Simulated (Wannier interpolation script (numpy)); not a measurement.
# Orbital and spin Hall conductivity of Pt

Pt in the cubic space group Im3̄m, with a = 3.168 Å. Bands with spin–orbit coupling from PBE in the unnamed code were turned into Wannier functions on 6 × 6 × 6 k-points and interpolated to 138 × 138 × 138 for the sum, with Fermi occupations at 100 K. Both curves are the component with angular momentum along z, current along x and field along y. The orbital current counts angular momentum about the atoms, in d and f shells and in the p shells of p-block atoms. Counting the metals' outer p shells too can change it greatly.

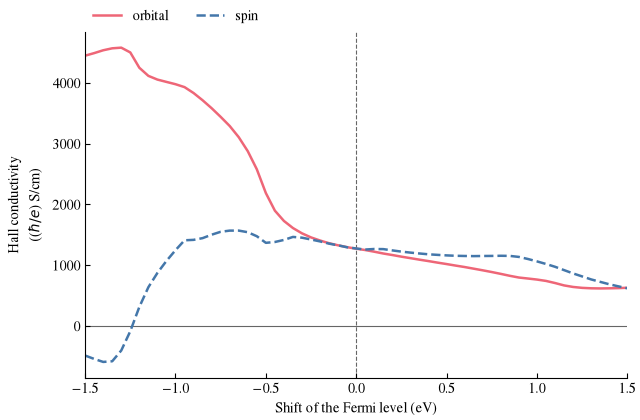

At the Fermi level the orbital Hall conductivity is 1270 (ħ/e) S/cm and the spin Hall conductivity 1280 (ħ/e) S/cm. The two are alike in size. Over the range shown the spin curve changes sign at about −1.25 eV and the orbital one doesn't. Shifting the Fermi level leaves the bands as they are, which real doping does only roughly. What impurities add to the effect isn't part of this sum. Pt normally takes another structure (Fm3̄m).

The underlying crystal structure is not the ambient form of Pt, or its cell was measured under non-ambient conditions.

Values given without a source come from calculations.

Measured cost: 59 s on 2 threads of Arm Neoverse V2, shared host (Wannier interpolation script, sums over meshes up to 138×138×138, PBE, spin-orbit, Pt, 1 atom, k-mesh 6×6×6, cutoff 420 eV). The earlier runs whose files it reads are not counted.
